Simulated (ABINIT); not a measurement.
# Beyond one shot: KF (Carobbiite)

Wanted: G0W0 and self-consistent gaps of KF (Carobbiite), with the cost of the cycles.

Method: LDA and many-body steps on it, plane waves, in ABINIT 10.8.3.

## 1. The structure

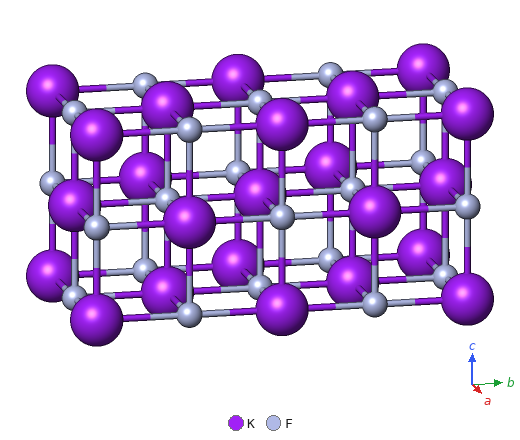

Start, viewed slightly off an axis; potassium purple, fluorine light blue. 1×2×1 cells are drawn. This picture shows the conventional cell, with its axes. Some periodic images of atoms are drawn too.

The cell and positions come from the Crystallography Open Database and are kept as given unless a step says otherwise.

## 2. Empty states on the mesh, 4×4×4 mesh, 33 bands

This step: ABINIT 10.8.3; DFT, LDA, plane waves, norm-conserving pseudopotentials.

The sums over transitions need many empty states on a uniform mesh; this step solves for them.

run.abi reads:

```
acell 3*1.0 Angstrom
rprim 
  -0.000000000000 2.671850000000 2.671850000000
  2.671850000000 -0.000000000000 2.671850000000
  2.671850000000 2.671850000000 0.000000000000
ntypat 2
znucl 19 9
natom 2
typat 1 2
xred 
  0.000000000000 0.000000000000 0.000000000000
  0.500000000000 0.500000000000 0.500000000000
pp_dirpath "pseudos"
pseudos "K.upf, F.upf"
ecut 36
ngkpt 4 4 4
nshiftk 1
shiftk 0 0 0
kptopt 1
chksymbreak 0
iscf -2
irdden 1
istwfk *1
nband 33
nbdbuf 4
tolwfr 1e-09
nstep 60
prtvol 0
indata_prefix "in"
outdata_prefix "out"
tmpdata_prefix "tmp"
```

Run with:

```
> OMP_NUM_THREADS=1 mpirun -n 4 abinit run.abi > log
```

Numbers of over 12 decimals in the logs are rounded to 6 here.

Log:

```text
.Version 10.8.3 of ABINIT. v10.8.2 released Aug 2026.

 Symmetries : space group Fm -3 m (#225); Bravais cF (face-center cubic)
[... echo of the input left out ...]
== DATASET  1 ==================================================================
-   mpi_nproc: 4, omp_nthreads: 1 (-1 if OMP is not activated)

--- !DatasetInfo
iteration_state: {dtset: 1, }
dimensions: {natom: 2, nkpt: 8, mband: 33, nsppol: 1, nspinor: 1, nspden: 1, mpw: 2685, }
cutoff_energies: {ecut:  36.0, pawecutdg:  -1.0, }
[...]
0.86982    0.86982    0.87595    0.87595    0.87595    0.95985    0.95985    0.95985
   1.03271    1.03271    1.17830    1.38092    1.38092    1.38092    1.45888    1.50464
   1.50464
 prteigrs : prtvol=0 or 1, do not print more k-points.

== END DATASET(S) ==============================================================
================================================================================

 -outvars: echo values of variables after computation  --------
            nband          33
             nkpt           8
          spgroup         225
 [... the other variables as echoed above ...]

 Calculation completed.
```

Run time: 5 s. Hardware: 4 MPI ranks of Arm Neoverse V1, shared host; peak memory 0.25 GiB; 20 s of CPU time.

This step gave:

- gap: 5.822 eV
- k of the valence top: 0, 0, 0
- k of the conduction bottom: 0, 0, 0
- least direct gap: 5.822 eV
- k points computed: 8
- lowest point of the top converged band, above the valence top: 33.40 eV

On this mesh the gap is 5.822 eV.

The density comes from a self-consistent run that is not shown.

## 3. Screening, 4×4×4 mesh, 29 bands, screening to 87.1 eV

The RPA dielectric matrix is built and inverted for each q.

This step: RPA screening on LDA, plane waves, norm-conserving pseudopotentials.

Edit run.abi of step 2 so:

```diff
@@ -20,10 +20,11 @@
 chksymbreak 0
-iscf -2
-irdden 1
 istwfk *1
-nband 33
-nbdbuf 4
-tolwfr 1e-09
-nstep 60
-prtvol 0
+occopt 1
+irdwfk 1
+optdriver 3
+nband 29
+ecuteps 3.2
+inclvkb 2
+awtr 1
+symchi 1
 indata_prefix "in"
```

Log:

```text
.Version 10.8.3 of ABINIT. v10.8.2 released Aug 2026.

 Symmetries : space group Fm -3 m (#225); Bravais cF (face-center cubic)
[... echo of the input left out ...]
== DATASET  1 ==================================================================
-   mpi_nproc: 4, omp_nthreads: 1 (-1 if OMP is not activated)

--- !DatasetInfo
iteration_state: {dtset: 1, }
dimensions: {natom: 2, nkpt: 8, mband: 29, nsppol: 1, nspinor: 1, nspden: 1, mpw: 2685, }
cutoff_energies: {ecut:  36.0, pawecutdg:  -1.0, }
electrons: {nelect:   1.60000000E+01, charge:   0.00000000E+00, occopt:   1.00000000E+00, tsmear:   1.00000000E-02, }

 SCREENING: Calculation of the susceptibility and dielectric matrices

 Based on a program developped by R.W. Godby, V. Olevano, G. Onida, and L. Reining.
 Incorporated in ABINIT by V. Olevano, G.-M. Rignanese, and M. Torrent.
.Using double precision arithmetic ; gwpc =  8

[... cell and pseudopotentials left out ...]
--------------------------------------------------------------------------------

 ==== K-mesh for the wavefunctions ====
 Number of points in the irreducible wedge :     8
[... list of points left out ...]
 Together with 48 symmetry operations and time-reversal symmetry
 yields    64 points in the full Brillouin Zone.

 ==== Q-mesh for the screening function ====
 Number of points in the irreducible wedge :     8
[... list of points left out ...]
 Together with 48 symmetry operations and time-reversal symmetry
 yields    64 points in the full Brillouin Zone.

 setmesh: FFT mesh size selected  =    25x   25x   25
          total number of points  =        15625

 vcoul_init : cutoff-mode = AUXILIARY_FUNCTION
 q-points for optical limit:   1
     1)      0.000010    0.000020    0.000030

- screening: taking advantage of time-reversal symmetry
- Maximum band index for partially occupied states nbvw = 8
- Remaining bands to be divided among processors   nbcw = 21
- Number of bands treated by each node ~5

 Number of electrons calculated from density =   16.0000; Expected =   16.0000
 average of density, n =  0.062152
 r_s =    1.5661
 omega_plasma =   24.0483 [eV]

 calculating chi0 at frequencies [eV] :
  1    0.000000E+00    0.000000E+00
  2    0.000000E+00    2.404829E+01

--------------------------------------------------------------------------------
  q-point number  1        q = ( 0.000000, 0.000000, 0.000000) [r.l.u.]
--------------------------------------------------------------------------------
[... chi0 elements left out ...]
 For q-point:  0.000010 0.000020 0.000030
  dielectric constant =   1.9394
  dielectric constant without local fields =   2.1293

  Average fulfillment of the sum rule on Im[epsilon] for q-point    1 :     32.12  [%]
[... wings left out ...]
  q-point number  2        q = ( 0.250000, 0.000000, 0.000000) [r.l.u.]
--------------------------------------------------------------------------------
[... chi0 elements left out ...]
  Average fulfillment of the sum rule on Im[epsilon] for q-point    2 :     50.69  [%]

 [... 6 further q-points ...]
```

It took 4.4 s on 4 MPI ranks; peak memory 0.42 GiB.

Numbers from this step:

- ε∞ with local fields, on this mesh, along the program's q direction: 1.939
- the same without local fields: 2.129
- plasma frequency: 24.05 eV
- plane waves in the screening matrix: 65

Local fields lower ε∞ by 9 %. On a Γ-centred mesh this coarse the value itself is usually too large, while a short band sum pulls it down.

## 4. G0W0

The self-energy is evaluated for the states that the input lists, and the levels follow from it, in one-shot runs by the linearised quasiparticle equation.

This step: G0W0 on LDA, plane waves, norm-conserving pseudopotentials.

Edit run.abi of step 3 so:

```diff
@@ -23,8 +23,15 @@
 irdwfk 1
-optdriver 3
+optdriver 4
 nband 29
+gwcalctyp 0
+ecutsigx 36
+symsigma 1
+nkptgw 1
+kptgw 
+  0.0000000000 0.0000000000 0.0000000000
+bdgw 
+  6 12
 ecuteps 3.2
-inclvkb 2
-awtr 1
-symchi 1
+irdscr 1
+ppmodel 1
 indata_prefix "in"
```

Log:

```text
.Version 10.8.3 of ABINIT. v10.8.2 released Aug 2026.

 Symmetries : space group Fm -3 m (#225); Bravais cF (face-center cubic)
[... echo of the input left out ...]
== DATASET  1 ==================================================================
-   mpi_nproc: 4, omp_nthreads: 1 (-1 if OMP is not activated)

--- !DatasetInfo
iteration_state: {dtset: 1, }
dimensions: {natom: 2, nkpt: 8, mband: 29, nsppol: 1, nspinor: 1, nspden: 1, mpw: 2685, }
cutoff_energies: {ecut:  36.0, pawecutdg:  -1.0, }
electrons: {nelect:   1.60000000E+01, charge:   0.00000000E+00, occopt:   1.00000000E+00, tsmear:   1.00000000E-02, }

 SIGMA: Calculation of the GW corrections

 Based on a program developped by R.W. Godby, V. Olevano, G. Onida, and L. Reining.
 Incorporated in ABINIT by V. Olevano, G.-M. Rignanese, and M. Torrent.
.Using double precision arithmetic ; gwpc =  8

[... cell and pseudopotentials left out ...]
--------------------------------------------------------------------------------

 ==== K-mesh for the wavefunctions ====
 Number of points in the irreducible wedge :     8
[... list of points left out ...]
 Together with 48 symmetry operations and time-reversal symmetry
 yields    64 points in the full Brillouin Zone.

 ==== Q-mesh for screening function ====
 Number of points in the irreducible wedge :     8
[... list of points left out ...]
 Together with 48 symmetry operations and time-reversal symmetry
 yields    64 points in the full Brillouin Zone.

 vcoul_init : cutoff-mode = AUXILIARY_FUNCTION
 q-points for optical limit:   1
     1)      0.000010    0.000020    0.000030
 setmesh: FFT mesh size selected  =    40x   40x   40
          total number of points  =        64000

 Number of electrons calculated from density =   16.0000; Expected =   16.0000
 average of density, n =  0.062152
 r_s =    1.5661
 omega_plasma =   24.0483 [eV]

 === KS Band Gaps ===
  >>>> For spin  1
   Minimum direct gap =   5.8215 [eV], located at k-point      :   0.0000  0.0000  0.0000
   Fundamental gap    =   5.8215 [eV], Top of valence bands at :   0.0000  0.0000  0.0000
                                       Bottom of conduction at :   0.0000  0.0000  0.0000
 SIGMA fundamental parameters:
 PLASMON POLE MODEL  1
 number of plane-waves for SigmaX                 2685
 number of plane-waves for SigmaC and W             65
 number of plane-waves for wavefunctions          2685
 number of bands                                    29
 number of independent spin polarizations            1
 number of spinorial components                      1
 number of k-points in IBZ                           8
 number of q-points in IBZ                           8
 number of symmetry operations                      48
 number of k-points in BZ                           64
 number of q-points in BZ                           64
 number of frequencies for dSigma/dE                 9
 frequency step for dSigma/dE [eV]                0.25
 number of omega for Sigma on real axis              0
 max omega for Sigma on real axis  [eV]           0.00
 zcut for avoiding poles [eV]                     0.10

 EPSILON^-1 parameters (SCR file):
 dimension of the eps^-1 matrix on file             65
 dimension of the eps^-1 matrix used                65
 number of plane-waves for wavefunctions          2685
 number of bands                                    29
 number of q-points in IBZ                           8
 number of frequencies                               2
 number of real frequencies                          1
 number of imag frequencies                          1

 matrix elements of self-energy operator (all in [eV])

 Perturbative Calculation

--- !SelfEnergy_ee
iteration_state: {dtset: 1, }
kpoint     : [   0.000,    0.000,    0.000, ]
spin       : 1
KS_gap     :    5.821
QP_gap     :   10.025
Delta_QP_KS:    4.203
data: !SigmaeeData |
     Band     E0 <VxcDFT>   SigX SigC(E0)      Z dSigC/dE  Sig(E)    E-E0       E
        6  -0.305 -21.597 -29.368   4.970   0.810  -0.234 -23.867  -2.270  -2.575
        7  -0.305 -21.597 -29.368   4.970   0.810  -0.234 -23.867  -2.270  -2.575
        8  -0.305 -21.597 -29.368   4.970   0.810  -0.234 -23.867  -2.270  -2.575
        9   5.516  -8.806  -4.130  -2.525   0.899  -0.113  -6.873   1.933   7.449
       10  10.239 -11.047  -4.836  -2.454   0.893  -0.120  -7.692   3.355  13.593
       11  10.239 -11.047  -4.836  -2.454   0.893  -0.120  -7.692   3.355  13.593
       12  10.239 -11.047  -4.836  -2.454   0.893  -0.120  -7.692   3.355  13.593

== END DATASET(S) ==============================================================
================================================================================

 -outvars: echo values of variables after computation  --------
           etotal      0.0000000000E+00
            nband          29
             nkpt           8
          spgroup         225
 [... the other variables as echoed above ...]

 Calculation completed.
```

Run time: 2.7 s. Hardware: 4 MPI ranks; peak memory 0.14 GiB; 10 s of CPU time.

This step gave:

- G0W0 gap on the points computed: 10.02 eV
- starting gap on the mesh: 5.822 eV
- k of the valence top: 0, 0, 0
- k of the conduction bottom: 0, 0, 0
- Z at the valence top: 0.81
- Z at the conduction bottom: 0.899
- least direct G0W0 gap on the computed points: 10.02 eV

The gap on the mesh goes from 5.82 eV to 10.02 eV, a correction of +4.20 eV.

## 5. QSGW, cycle 1

This step: QSGW on LDA, plane waves, norm-conserving pseudopotentials.

Edit run.abi of step 4 so:

```diff
@@ -25,10 +25,24 @@
 nband 29
-gwcalctyp 0
+gwcalctyp 28
 ecutsigx 36
-symsigma 1
-nkptgw 1
+symsigma 0
+nkptgw 8
 kptgw 
   0.0000000000 0.0000000000 0.0000000000
+  0.2500000000 0.0000000000 0.0000000000
+  0.5000000000 0.0000000000 0.0000000000
+  0.2500000000 0.2500000000 0.0000000000
+  0.5000000000 0.2500000000 0.0000000000
+  -0.2500000000 0.2500000000 0.0000000000
+  0.5000000000 0.5000000000 0.0000000000
+  -0.2500000000 0.5000000000 0.2500000000
 bdgw 
-  6 12
+  1 14
+  1 14
+  1 14
+  1 14
+  1 14
+  1 14
+  1 14
+  1 14
 ecuteps 3.2
@@ -36,2 +50,3 @@
 ppmodel 1
+rhoqpmix 0.3
 indata_prefix "in"
```

Log:

```text
.Version 10.8.3 of ABINIT. v10.8.2 released Aug 2026.

 Symmetries : space group Fm -3 m (#225); Bravais cF (face-center cubic)
[... echo of the input left out ...]
== DATASET  1 ==================================================================
-   mpi_nproc: 4, omp_nthreads: 1 (-1 if OMP is not activated)

--- !DatasetInfo
iteration_state: {dtset: 1, }
dimensions: {natom: 2, nkpt: 8, mband: 29, nsppol: 1, nspinor: 1, nspden: 1, mpw: 2685, }
cutoff_energies: {ecut:  36.0, pawecutdg:  -1.0, }
electrons: {nelect:   1.60000000E+01, charge:   0.00000000E+00, occopt:   1.00000000E+00, tsmear:   1.00000000E-02, }

 SIGMA: Calculation of the GW corrections

 Based on a program developped by R.W. Godby, V. Olevano, G. Onida, and L. Reining.
 Incorporated in ABINIT by V. Olevano, G.-M. Rignanese, and M. Torrent.
.Using double precision arithmetic ; gwpc =  8

[... cell and pseudopotentials left out ...]
--------------------------------------------------------------------------------

 ==== K-mesh for the wavefunctions ====
 Number of points in the irreducible wedge :     8
[... list of points left out ...]
 Together with 48 symmetry operations and time-reversal symmetry
 yields    64 points in the full Brillouin Zone.

 ==== Q-mesh for screening function ====
 Number of points in the irreducible wedge :     8
[... list of points left out ...]
 Together with 48 symmetry operations and time-reversal symmetry
 yields    64 points in the full Brillouin Zone.

 vcoul_init : cutoff-mode = AUXILIARY_FUNCTION
 q-points for optical limit:   1
     1)      0.000010    0.000020    0.000030
 setmesh: FFT mesh size selected  =    40x   40x   40
          total number of points  =        64000

 Number of electrons calculated from density =   16.0000; Expected =   16.0000
[...]
QP_gap     :   13.730
Delta_QP_KS:    5.735
data: !SigmaeeData |
     Band     E_DFT   <VxcDFT>   E(N-1)  <Hhartree>   SigX  SigC[E(N-1)]    Z     dSigC/dE  Sig[E(N)]  DeltaE  E(N)_pert E(N)_diago
[...]
--- !SelfEnergy_ee
iteration_state: {dtset: 1, }
kpoint     : [  -0.250,    0.500,    0.250, ]
spin       : 1
KS_gap     :    9.634
QP_gap     :   15.505
Delta_QP_KS:    5.872
data: !SigmaeeData |
     Band     E_DFT   <VxcDFT>   E(N-1)  <Hhartree>   SigX  SigC[E(N-1)]    Z     dSigC/dE  Sig[E(N)]  DeltaE  E(N)_pert E(N)_diago
[...]
13    13.862   -14.759    13.862    28.620    -6.944    -2.611     1.000     0.000    -9.555     5.204    19.065    18.788
       14    14.363   -11.568    14.363    25.931    -4.896    -2.816     1.000     0.000    -7.713     3.856    18.219    19.065

 New Fermi energy :        8.399190E-02 Ha ,    2.285536E+00 eV
 New Exchange energy :    -8.418946E+00 Ha ,   -2.290912E+02 eV

 === QP Band Gaps ===
  >>>> For spin  1
   Minimum direct gap =  10.7810 [eV], located at k-point      :   0.0000  0.0000  0.0000
   Fundamental gap    =  10.7810 [eV], Top of valence bands at :   0.0000  0.0000  0.0000
                                       Bottom of conduction at :   0.0000  0.0000  0.0000

 writing QP data on file : out_QPS

 Convergence of QP corrections
 >>>>> For spin  1 <<<<<
.  kptgw no:  1; Maximum DeltaE = (  -6.337  -0.292) for band index:  2
.  kptgw no:  2; Maximum DeltaE = (  -6.252  -0.114) for band index:  2
.  kptgw no:  3; Maximum DeltaE = (  -6.072  -0.186) for band index:  2
[...]
.  kptgw no:  7; Maximum DeltaE = (  -6.452  -0.242) for band index:  2
.  kptgw no:  8; Maximum DeltaE = (  -6.300  -0.237) for band index:  2

== END DATASET(S) ==============================================================
================================================================================

 -outvars: echo values of variables after computation  --------
           etotal      0.0000000000E+00
            nband          29
             nkpt           8
          spgroup         225
 [... the other variables as echoed above ...]

 Calculation completed.
```

Elapsed: 28 s, on 4 MPI ranks; peak memory 0.95 GiB; 1.9 min of CPU time.

This step gave:

| Quantity | Value |
| --- | --- |
| quasiparticle gap on the mesh | 10.78 eV |
| gap of the density functional on the mesh | 5.822 eV |
| k of the valence top | 0, 0, 0 |
| k of the conduction bottom | 0, 0, 0 |
| Z at the valence top | 1 |
| Z at the conduction bottom | 1 |
| least direct quasiparticle gap on the computed points | 10.78 eV |

Against G0W0 in ABINIT (4×4×4 mesh, 29 bands, screening to 87.1 eV, Godby-Needs plasmon pole), the gap moves by +0.757 eV.

(Part 1 of 4 ends here.)

[Paths, hosts, dates, memory and timing lines, banners, echoed tables and standing remarks are left out of the program output.]

[Logs are printed without paths, hosts, clocks, repeated set-up lines and the standing remarks that a program may print on its own settings, such as how far it seeks lower states.]

[Runs of the session that timed out or met a known fault of the program may be left out.]

[Hosts, paths, dates, database ids (printed as entryN), source tags and the programs' standing remarks are cut or masked in the printed files.]

[G0W0 gaps are taken among the corrected bands and points alone; a level outside them can change the order at an edge.]

[Where the unnamed code stands beside ABINIT at settings called matched, ABINIT's density can come from a denser mesh and the files from another edition; pairs whose starting gaps differed by over 0.03 eV were left out, so agreement reads better than it is.]
